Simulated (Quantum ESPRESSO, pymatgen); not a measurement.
# Lattice constants of PbTe: measured and computed

Altaite (PbTe) in the cubic space group Fm3̄m; a = 6.454 Å, as measured (doi:10.1107/S0108270187091509). The cell and the atoms were relaxed at zero pressure with seven functionals in Quantum ESPRESSO.

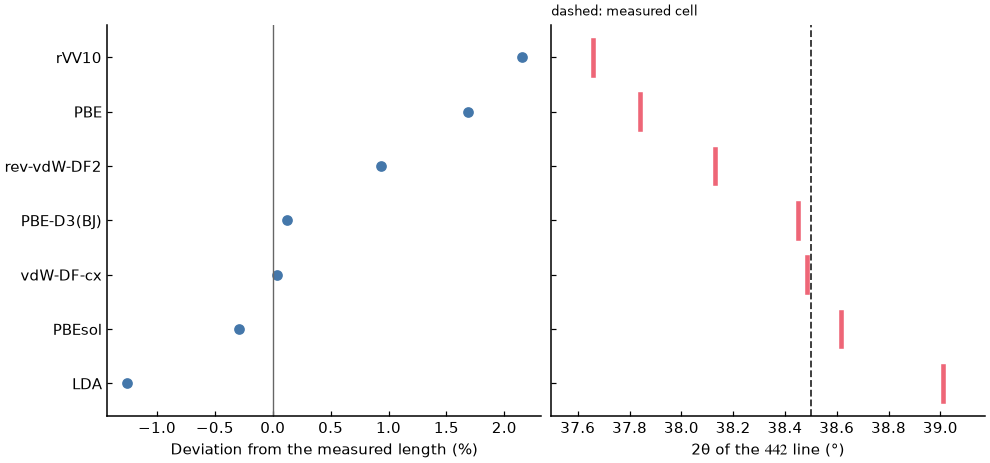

vdW-DF-cx comes closest to the measured volume (+0.1 %); LDA gives the smallest cell (−3.7 %) and rVV10 the largest (+6.6 %). LDA, PBEsol and PBE follow in their usual order: LDA binds most strongly, PBE least. The dispersion correction in PBE-D3(BJ) makes the cell's volume 4.5 % smaller than with PBE alone. In a powder pattern that matters: with Mo Kα₁ radiation (0.7093 Å) the (442) line stands at 38.50° for the measured cell and between 37.66° and 39.01° for the computed ones, a smaller cell giving the larger angle. The computed cells leave out thermal expansion and zero-point motion, which usually make a real cell slightly larger; it was measured at 298 K.

```
 functional  a (Å)  volume (%)
   measured  6.454            
        LDA  6.373        −3.7
     PBEsol  6.436        −0.9
  vdW-DF-cx  6.456        +0.1
 PBE-D3(BJ)  6.462        +0.4
rev-vdW-DF2  6.515        +2.8
        PBE  6.563        +5.1
      rVV10  6.593        +6.6
```

Wall times of the underlying runs (TePb), on shared hosts:

| program | run | level | atoms | k-mesh | cutoff | hardware | wall time |
| --- | --- | --- | --- | --- | --- | --- | --- |
| pymatgen | X-ray powder pattern | – | – | – | – | 3 threads of Intel Xeon at 2.80GHz (Skylake/Cascade Lake) | 3.2 s |
| Quantum ESPRESSO's pw.x | cell relaxation | PBE | 2 | 9×9×9 | 544.2 eV | 4 MPI ranks of Arm Neoverse V2 | 27 s |
| Quantum ESPRESSO's pw.x | cell relaxation | PBEsol | 2 | 9×9×9 | 544.2 eV | 4 MPI ranks of Arm Neoverse V2 | 20 s |
| Quantum ESPRESSO's pw.x | cell relaxation | LDA | 2 | 9×9×9 | 544.2 eV | 4 MPI ranks of Arm Neoverse V2 | 22 s |
| Quantum ESPRESSO's pw.x | cell relaxation | PBE-D3(BJ) | 2 | 9×9×9 | 544.2 eV | 4 MPI ranks of Arm Neoverse V2 | 21 s |
| Quantum ESPRESSO's pw.x | cell relaxation | vdW-DF-cx | 2 | 9×9×9 | 544.2 eV | 4 MPI ranks of Arm Neoverse V2 | 44 s |
| Quantum ESPRESSO's pw.x | cell relaxation | rVV10 | 2 | 9×9×9 | 544.2 eV | 4 MPI ranks of Arm Neoverse V2 | 41 s |
| Quantum ESPRESSO's pw.x | cell relaxation | rev-vdW-DF2 | 2 | 9×9×9 | 544.2 eV | 4 MPI ranks of Arm Neoverse V2 | 47 s |

[This study's Quantum ESPRESSO runs used version 7.5.]
